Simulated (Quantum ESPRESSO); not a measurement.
**InAs: band edges against volume**

How do the gap and the masses of InAs follow its volume? The cell was relaxed beforehand at this level; its volume lies 7.5 % over that of the starting entry.

Calculated with Quantum ESPRESSO 7.5; DFT PBE, scalar-relativistic, plane waves, PseudoDojo norm-conserving pseudopotentials, table sr-pbe-0.4.1-standard.

The database entry behind the starting cell differs from later determinations by our own check (about 0.4 % short), so it need not match the best structure at ambient conditions.

## Step 1: Starting point

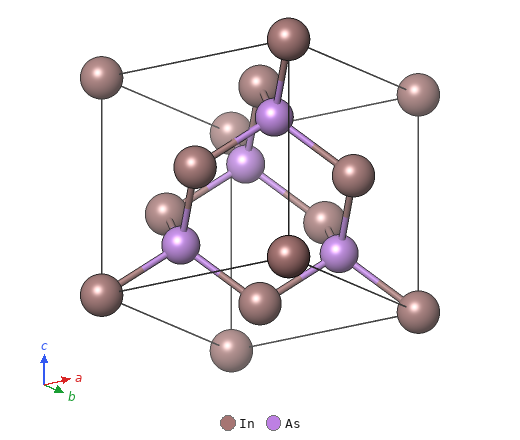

The starting structure, seen from a free direction (indium brown, arsenic purple). This picture shows the conventional cell, with its axes. Bonds to atoms that aren't drawn are left out. Some periodic images of atoms are drawn too.

## Step 2: Ground state

The ground state of the cell from which the strained cells are made.

File scf.in:

```
&control
   calculation = 'scf'
   prefix = 'x'
   outdir = './tmp'
   pseudo_dir = './pseudo'
   tprnfor = .true.
   tstress = .true.
/
&system
   ibrav = 0
   nat = 2
   ntyp = 2
   ecutwfc = 84.0
   occupations = 'smearing'
   smearing = 'mv'
   degauss = 0.02
/
&electrons
   conv_thr = 1.0d-12
   mixing_beta = 0.7
   electron_maxstep = 100
/
ATOMIC_SPECIES
 In    114.8180  In.upf
 As     74.9216  As.upf
CELL_PARAMETERS angstrom
     0.000000000    3.091950126    3.091950126
     3.091950126    0.000000000    3.091950126
     3.091950126    3.091950126    0.000000000
ATOMIC_POSITIONS crystal
 In     0.000000000   0.000000000   0.000000000
 As     0.750000000   0.750000000   0.750000000
K_POINTS automatic
 8 8 8 0 0 0
```

Command:

```bash
OMP_NUM_THREADS=1 mpirun -n 4 pw.x -nk 4 -in scf.in > scf.out
```

Log:

```text
Program PWSCF v.7.5

     This program is part of the open-source Quantum ESPRESSO suite
     for quantum simulation of materials; please cite
         "P. Giannozzi et al., J. Phys.:Condens. Matter 21 395502 (2009);
         "P. Giannozzi et al., J. Phys.:Condens. Matter 29 465901 (2017);
         "P. Giannozzi et al., J. Chem. Phys. 152 154105 (2020);
     in publications or presentations arising from this work. More details at

[...]
Computing stress (Cartesian axis) and pressure

          total   stress  (Ry/bohr**3)                   (kbar)     P=        0.98
   0.00000667   0.00000000   0.00000000            0.98        0.00        0.00
   0.00000000   0.00000667   0.00000000            0.00        0.98        0.00
   0.00000000   0.00000000   0.00000667            0.00        0.00        0.98

     Writing all to output data dir ./tmp/x.save/ :
     XML data file, charge density, pseudopotentials, collected wavefunctions

   JOB DONE.
[key lines of the parts left out:]
!    total energy              =    -345.07375438 Ry
the Fermi energy is     7.2391 ev
convergence has been achieved in  12 iterations
```

Wall time 20 s (4 MPI ranks of Arm Neoverse V1, shared host); peak memory 0.1 GiB.

Numbers from this step:

```yaml
free_energy: -4694.9676 eV
energy_per_atom: -2347.4838 eV
volume_per_atom: 29.56 Å³
pressure: 0.09800 GPa
gap_on_the_ground_state_mesh: 0 eV
```

The run ends at a pressure of 0.10 GPa.

## Step 3: Cell, V/V0 = 1

The unstrained member of the series.

Changes to scf.in since step 2:

```diff
@@ -14,7 +14,7 @@
    occupations = 'smearing'
-   smearing = 'mv'
-   degauss = 0.02
+   smearing = 'gaussian'
+   degauss = 0.001
 /
 &electrons
-   conv_thr = 1.0d-12
+   conv_thr = 1.0d-10
    mixing_beta = 0.7
```

Log:

```text
[banner, memory and clock lines left out]
Program PWSCF v.7.5

     Message from routine setup:
     using ibrav=0 with symmetry is DISCOURAGED, use correct ibrav instead

     G-vector sticks info

     bravais-lattice index     =            0
     lattice parameter (alat)  =       8.2632  a.u.
     unit-cell volume          =     398.9551 (a.u.)^3
     number of atoms/cell      =            2
     number of atomic types    =            2
[...]
Total force =     0.000000     Total SCF correction =     0.000000

     Computing stress (Cartesian axis) and pressure

          total   stress  (Ry/bohr**3)                   (kbar)     P=        1.10
   0.00000747   0.00000000   0.00000000            1.10        0.00        0.00
   0.00000000   0.00000747   0.00000000            0.00        1.10        0.00
   0.00000000   0.00000000   0.00000747            0.00        0.00        1.10

     XML data file, charge density, pseudopotentials, collected wavefunctions
[key lines of the parts left out:]
!    total energy              =    -345.07395034 Ry
the Fermi energy is     7.2182 ev
convergence has been achieved in   9 iterations
```

Elapsed: 16 s, on 4 MPI ranks; peak memory 0.1 GiB; 64 s of CPU time.

The pressure is 0.11 GPa.

The run ends at a pressure of 0.11 GPa.

## Step 4: Cell, V/V0 = 0.98

The volume is imposed; shape and ions relax where symmetry leaves them free.

The cell differs from the one that the last finished run ended in (a 4.373 → 4.343 Å, b 4.373 → 4.343 Å, c 4.373 → 4.343 Å).

Changes to scf.in since step 3:

```diff
@@ -26,5 +26,5 @@
 CELL_PARAMETERS angstrom
-     0.000000000    3.091950126    3.091950126
-     3.091950126    0.000000000    3.091950126
-     3.091950126    3.091950126    0.000000000
+     0.000000000    3.071198158    3.071198158
+     3.071198158    0.000000000    3.071198158
+     3.071198158    3.071198158    0.000000000
 ATOMIC_POSITIONS crystal
```

Log:

```text
[banner, memory and clock lines left out]
Program PWSCF v.7.5

     Message from routine setup:
     using ibrav=0 with symmetry is DISCOURAGED, use correct ibrav instead

     G-vector sticks info

     bravais-lattice index     =            0
     lattice parameter (alat)  =       8.2077  a.u.
     unit-cell volume          =     390.9760 (a.u.)^3
     number of atoms/cell      =            2
     number of atomic types    =            2
[...]
Total force =     0.000000     Total SCF correction =     0.000000

     Computing stress (Cartesian axis) and pressure

          total   stress  (Ry/bohr**3)                   (kbar)     P=       11.53
   0.00007837  -0.00000000  -0.00000000           11.53       -0.00       -0.00
   0.00000000   0.00007837  -0.00000000            0.00       11.53       -0.00
  -0.00000000  -0.00000000   0.00007837           -0.00       -0.00       11.53

     XML data file, charge density, pseudopotentials, collected wavefunctions
[key lines of the parts left out:]
!    total energy              =    -345.07361032 Ry
the Fermi energy is     7.4770 ev
convergence has been achieved in   9 iterations
```

Run time: 14 s. Hardware: 4 MPI ranks; peak memory 0.17 GiB; 56 s of CPU time.

The pressure is 1.15 GPa.

The run ends at a pressure of 1.15 GPa.

## Step 5: Cell, V/V0 = 1.02

The cell differs from the one that the last finished run ended in (a 4.343 → 4.402 Å, b 4.343 → 4.402 Å, c 4.343 → 4.402 Å).

Changes to scf.in since step 4:

```diff
@@ -26,5 +26,5 @@
 CELL_PARAMETERS angstrom
-     0.000000000    3.071198158    3.071198158
-     3.071198158    0.000000000    3.071198158
-     3.071198158    3.071198158    0.000000000
+     0.000000000    3.112427214    3.112427214
+     3.112427214    0.000000000    3.112427214
+     3.112427214    3.112427214    0.000000000
 ATOMIC_POSITIONS crystal
```

Log:

```text
[banner, memory and clock lines left out]
Program PWSCF v.7.5

     Message from routine setup:
     using ibrav=0 with symmetry is DISCOURAGED, use correct ibrav instead

     G-vector sticks info

     bravais-lattice index     =            0
     lattice parameter (alat)  =       8.3179  a.u.
     unit-cell volume          =     406.9342 (a.u.)^3
     number of atoms/cell      =            2
     number of atomic types    =            2
[...]
Total force =     0.000000     Total SCF correction =     0.000000

     Computing stress (Cartesian axis) and pressure

          total   stress  (Ry/bohr**3)                   (kbar)     P=       -8.19
  -0.00005565   0.00000000   0.00000000           -8.19        0.00        0.00
   0.00000000  -0.00005565   0.00000000            0.00       -8.19        0.00
   0.00000000   0.00000000  -0.00005565            0.00        0.00       -8.19

     XML data file, charge density, pseudopotentials, collected wavefunctions
[key lines of the parts left out:]
!    total energy              =    -345.07375622 Ry
the Fermi energy is     6.9703 ev
convergence has been achieved in   9 iterations
```

The job ended after 18 s (4 MPI ranks; peak memory 0.17 GiB; 71 s of CPU time).

The pressure is -0.82 GPa.

The run ends at a pressure of -0.82 GPa.

## Step 6: Cell, V/V0 = 0.96

The cell differs from the one that the last finished run ended in (a 4.402 → 4.314 Å, b 4.402 → 4.314 Å, c 4.402 → 4.314 Å).

Changes to scf.in since step 5:

```diff
@@ -26,5 +26,5 @@
 CELL_PARAMETERS angstrom
-     0.000000000    3.112427214    3.112427214
-     3.112427214    0.000000000    3.112427214
-     3.112427214    3.112427214    0.000000000
+     0.000000000    3.050161894    3.050161894
+     3.050161894    0.000000000    3.050161894
+     3.050161894    3.050161894    0.000000000
 ATOMIC_POSITIONS crystal
```

Log:

```text
[banner, memory and clock lines left out]
Program PWSCF v.7.5

     Message from routine setup:
     using ibrav=0 with symmetry is DISCOURAGED, use correct ibrav instead

     G-vector sticks info

     bravais-lattice index     =            0
     lattice parameter (alat)  =       8.1515  a.u.
     unit-cell volume          =     382.9969 (a.u.)^3
     number of atoms/cell      =            2
     number of atomic types    =            2
[...]
Total force =     0.000000     Total SCF correction =     0.000000

     Computing stress (Cartesian axis) and pressure

          total   stress  (Ry/bohr**3)                   (kbar)     P=       23.24
   0.00015797  -0.00000000  -0.00000000           23.24       -0.00       -0.00
  -0.00000000   0.00015797  -0.00000000           -0.00       23.24       -0.00
  -0.00000000  -0.00000000   0.00015797           -0.00       -0.00       23.24

     XML data file, charge density, pseudopotentials, collected wavefunctions
[key lines of the parts left out:]
!    total energy              =    -345.07267032 Ry
the Fermi energy is     7.7473 ev
convergence has been achieved in   9 iterations
```

Wall time 14 s (4 MPI ranks); peak memory 0.17 GiB; 54 s of CPU time.

The pressure is 2.32 GPa.

The run ends at a pressure of 2.32 GPa.

## Step 7: Cell, V/V0 = 1.04

The cell differs from the one that the last finished run ended in (a 4.314 → 4.430 Å, b 4.314 → 4.430 Å, c 4.314 → 4.430 Å).

Changes to scf.in since step 6:

```diff
@@ -26,5 +26,5 @@
 CELL_PARAMETERS angstrom
-     0.000000000    3.050161894    3.050161894
-     3.050161894    0.000000000    3.050161894
-     3.050161894    3.050161894    0.000000000
+     0.000000000    3.132638346    3.132638346
+     3.132638346    0.000000000    3.132638346
+     3.132638346    3.132638346    0.000000000
 ATOMIC_POSITIONS crystal
```

Log:

```text
[banner, memory and clock lines left out]
Program PWSCF v.7.5

     Message from routine setup:
     using ibrav=0 with symmetry is DISCOURAGED, use correct ibrav instead

     G-vector sticks info

     bravais-lattice index     =            0
     lattice parameter (alat)  =       8.3719  a.u.
     unit-cell volume          =     414.9133 (a.u.)^3
     number of atoms/cell      =            2
     number of atomic types    =            2
[...]
Total force =     0.000000     Total SCF correction =     0.000000

     Computing stress (Cartesian axis) and pressure

          total   stress  (Ry/bohr**3)                   (kbar)     P=      -16.45
  -0.00011181   0.00000000   0.00000000          -16.45        0.00        0.00
   0.00000000  -0.00011181   0.00000000            0.00      -16.45        0.00
   0.00000000   0.00000000  -0.00011181            0.00        0.00      -16.45

     XML data file, charge density, pseudopotentials, collected wavefunctions
[key lines of the parts left out:]
!    total energy              =    -345.07308666 Ry
the Fermi energy is     6.7325 ev
convergence has been achieved in   9 iterations
```

It took 17 s on 4 MPI ranks; peak memory 0.17 GiB.

The pressure is -1.65 GPa.

The run ends at a pressure of -1.65 GPa.

## Step 8: Cell, V/V0 = 0.94

The cell differs from the one that the last finished run ended in (a 4.430 → 4.283 Å, b 4.430 → 4.283 Å, c 4.430 → 4.283 Å).

Changes to scf.in since step 7:

```diff
@@ -26,5 +26,5 @@
 CELL_PARAMETERS angstrom
-     0.000000000    3.132638346    3.132638346
-     3.132638346    0.000000000    3.132638346
-     3.132638346    3.132638346    0.000000000
+     0.000000000    3.028831392    3.028831392
+     3.028831392    0.000000000    3.028831392
+     3.028831392    3.028831392    0.000000000
 ATOMIC_POSITIONS crystal
```

Log:

```text
[banner, memory and clock lines left out]
Program PWSCF v.7.5

     Message from routine setup:
     using ibrav=0 with symmetry is DISCOURAGED, use correct ibrav instead

     G-vector sticks info

     bravais-lattice index     =            0
     lattice parameter (alat)  =       8.0945  a.u.
     unit-cell volume          =     375.0178 (a.u.)^3
     number of atoms/cell      =            2
     number of atomic types    =            2
[...]
Total force =     0.000000     Total SCF correction =     0.000000

     Computing stress (Cartesian axis) and pressure

          total   stress  (Ry/bohr**3)                   (kbar)     P=       36.38
   0.00024733   0.00000000   0.00000000           36.38        0.00        0.00
   0.00000000   0.00024733   0.00000000            0.00       36.38        0.00
   0.00000000   0.00000000   0.00024733            0.00        0.00       36.38

     XML data file, charge density, pseudopotentials, collected wavefunctions
[key lines of the parts left out:]
!    total energy              =    -345.07105692 Ry
the Fermi energy is     8.0299 ev
convergence has been achieved in   9 iterations
```

Elapsed: 14 s, on 4 MPI ranks; peak memory 0.17 GiB.

The pressure is 3.64 GPa.

The run ends at a pressure of 3.64 GPa.

## Step 9: Cell, V/V0 = 1.06

The cell differs from the one that the last finished run ended in (a 4.283 → 4.458 Å, b 4.283 → 4.458 Å, c 4.283 → 4.458 Å).

Changes to scf.in since step 8:

```diff
@@ -26,5 +26,5 @@
 CELL_PARAMETERS angstrom
-     0.000000000    3.028831392    3.028831392
-     3.028831392    0.000000000    3.028831392
-     3.028831392    3.028831392    0.000000000
+     0.000000000    3.152591995    3.152591995
+     3.152591995    0.000000000    3.152591995
+     3.152591995    3.152591995    0.000000000
 ATOMIC_POSITIONS crystal
```

Log:

```text
[banner, memory and clock lines left out]
Program PWSCF v.7.5

     Message from routine setup:
     using ibrav=0 with symmetry is DISCOURAGED, use correct ibrav instead

     G-vector sticks info

     bravais-lattice index     =            0
     lattice parameter (alat)  =       8.4252  a.u.
     unit-cell volume          =     422.8924 (a.u.)^3
     number of atoms/cell      =            2
     number of atomic types    =            2
[...]
Total force =     0.000000     Total SCF correction =     0.000000

     Computing stress (Cartesian axis) and pressure

          total   stress  (Ry/bohr**3)                   (kbar)     P=      -23.80
  -0.00016178   0.00000000  -0.00000000          -23.80        0.00       -0.00
   0.00000000  -0.00016178   0.00000000            0.00      -23.80        0.00
  -0.00000000   0.00000000  -0.00016178           -0.00        0.00      -23.80

     XML data file, charge density, pseudopotentials, collected wavefunctions
[key lines of the parts left out:]
!    total energy              =    -345.07199407 Ry
the Fermi energy is     6.5043 ev
convergence has been achieved in   9 iterations
```

Elapsed: 17 s, on 4 MPI ranks; peak memory 0.17 GiB.

The pressure is -2.38 GPa.

The run ends at a pressure of -2.38 GPa.

## Step 10: Cell, V/V0 = 0.91

The cell differs from the one that the last finished run ended in (a 4.458 → 4.237 Å, b 4.458 → 4.237 Å, c 4.458 → 4.237 Å).

Changes to scf.in since step 9:

```diff
@@ -26,5 +26,5 @@
 CELL_PARAMETERS angstrom
-     0.000000000    3.152591995    3.152591995
-     3.152591995    0.000000000    3.152591995
-     3.152591995    3.152591995    0.000000000
+     0.000000000    2.996260788    2.996260788
+     2.996260788    0.000000000    2.996260788
+     2.996260788    2.996260788    0.000000000
 ATOMIC_POSITIONS crystal
```

Log:

```text
[banner, memory and clock lines left out]
Program PWSCF v.7.5

     Message from routine setup:
     using ibrav=0 with symmetry is DISCOURAGED, use correct ibrav instead

     G-vector sticks info

     bravais-lattice index     =            0
     lattice parameter (alat)  =       8.0074  a.u.
     unit-cell volume          =     363.0492 (a.u.)^3
     number of atoms/cell      =            2
     number of atomic types    =            2
[...]
Total force =     0.000000     Total SCF correction =     0.000000

     Computing stress (Cartesian axis) and pressure

          total   stress  (Ry/bohr**3)                   (kbar)     P=       59.19
   0.00040239   0.00000000  -0.00000000           59.19        0.00       -0.00
   0.00000000   0.00040239   0.00000000            0.00       59.19        0.00
  -0.00000000   0.00000000   0.00040239           -0.00        0.00       59.19

     XML data file, charge density, pseudopotentials, collected wavefunctions
[key lines of the parts left out:]
!    total energy              =    -345.06719025 Ry
the Fermi energy is     8.4788 ev
convergence has been achieved in   9 iterations
```

Elapsed: 14 s, on 4 MPI ranks; peak memory 0.18 GiB; 54 s of CPU time.

The pressure is 5.92 GPa.

The run ends at a pressure of 5.92 GPa.

[end of part 1 of 2]

[Launcher and loader lines and one remark on files are left out of these logs.]

[Logs are printed without paths, hosts, clocks, repeated set-up lines and the standing remarks that a program may print on its own settings, such as how far it seeks lower states.]

[Hosts, paths, dates, database ids (printed as entryN), source tags and the programs' standing remarks are cut or masked in the printed files.]
